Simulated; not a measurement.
PtP2H6 (charge +1): single-point calculation

The run: single-point calculation of PtP2H6 (Pt(PH3)2), charge +1, multiplicity 2. Method and program: UKS PBE0-D4/def2-SVP.

The geometry comes from this level: PBE0-D4/def2-SVP.

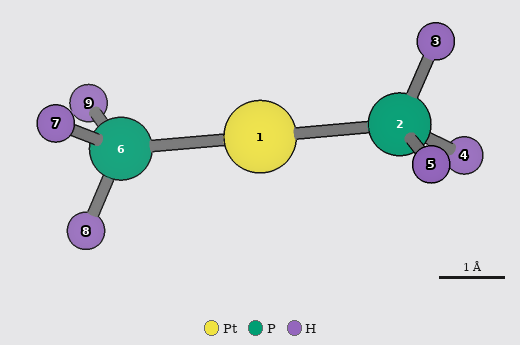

Figure 1. The input geometry (ball-and-stick view, seen at a tilt; atoms are numbered from 1 in the order of the input). Sticks mark near contacts.

## Input
```yaml
crystal:
  periodic: [false, false, false]
  atoms:
    - {symbol: Pt, position_ang: [0.002402, 0.006171, 0.000039]}
    - {symbol: P, position_ang: [-0.000417, -0.013644, 2.240514]}
    - {symbol: H, position_ang: [0.805739, -0.952681, 2.940673]}
    - {symbol: H, position_ang: [-1.212362, -0.254519, 2.944119]}
    - {symbol: H, position_ang: [0.401286, 1.143937, 2.962103]}
    - {symbol: P, position_ang: [0.001421, 0.016193, -2.240496]}
    - {symbol: H, position_ang: [1.187835, 0.350611, -2.949440]}
    - {symbol: H, position_ang: [-0.880809, 0.880154, -2.945641]}
    - {symbol: H, position_ang: [-0.305105, -1.176212, -2.951873]}
basis:
  gaussian: {orbitals: def2-SVP}
total_charge: 1
magnetization: {spin_polarized: true, initial_magnetization: 1}
hamiltonian: {xc: pbe0, dispersion: d4}
output: {orbitals: {seedname: orbitals}}
```

Machine: 4 threads of AMD EPYC, 23 GiB of memory available, shared host.

Command:
```bash
dft run in.yaml --threads 4 --pin off --events-out ev --progress --plain --max-ram 3916MiB
```

## Output
```
Functional definition: PBE0
  name "PBE0"
  cite "Adamo & Barone, J. Chem. Phys. 110, 6158 (1999) doi:10.1063/1.478522"
  cite "Perdew, Burke & Ernzerhof, Phys. Rev. Lett. 77, 3865 (1996) doi:10.1103/PhysRevLett.77.3865"
  parent pbe
  parameter a = 0.25
  parameter kappa = 0.804
  parameter beta = 0.06672455060314922
  exchange = (1 - a)*pbe_x(kappa = kappa, mu = beta*pi^2/3) + a*exact_x
  correlation = pbe_c(beta = beta)
960 factors; integrals over basis functions are off by at most 7.4e-4 eV
mean field evaluation 1: about -21897.8456 eV, gradient 3.1e1 eV
mean field evaluation 2: about -21879.3410 eV, gradient 7.5e1 eV
mean field evaluation 4: about -21903.1606 eV, gradient 1.8e0 eV
mean field evaluation 8: about -21903.3364 eV, gradient 8.4e-2 eV
mean field evaluation 16: about -21903.3365 eV, gradient 4.5e-4 eV
mean field evaluation 32: about -21903.2328 eV, gradient 2.3e-1 eV
mean field -21903.33651451 eV, -804.9327702933 hartree, gradient 1.9e-5 eV, S^2 0.751037; 6 other end points of the search recorded, 0 dependent functions left out
reference -21903.33654999 eV, -804.9327715974 hartree; 27, 26 occupied and 71, 72 virtual orbitals, 960 factors
Total energy: -21903.49464301 eV, -804.9385814088 hartree
```

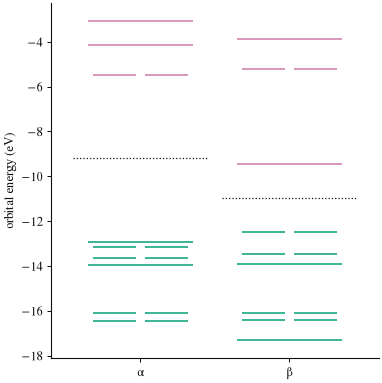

Figure 2. Orbital energies near the frontier for α and β spins; the dotted line parts filled from empty levels, and levels within 0.02 eV of each other stand side by side. α: highest filled −12.92 eV, lowest empty −5.48 eV, 7.44 eV apart; β: highest filled −12.49 eV, lowest empty −9.47 eV, 3.02 eV apart.

## Summary

| quantity | value |
| --- | --- |
| outcome | converged |
| total energy | −21903.4946 eV |
| mean-field energy | −21903.3365 eV |
| dispersion energy | −0.1581 eV |
| ⟨S²⟩ | 0.751 |
| SCF solution under orbital rotations | stable |
| HOMO (either spin) | −12.49 eV |
| LUMO (either spin) | −9.47 eV |
| wall time | 3.9 s (CPU time 14 s) |
| peak memory | 0.3 GiB |
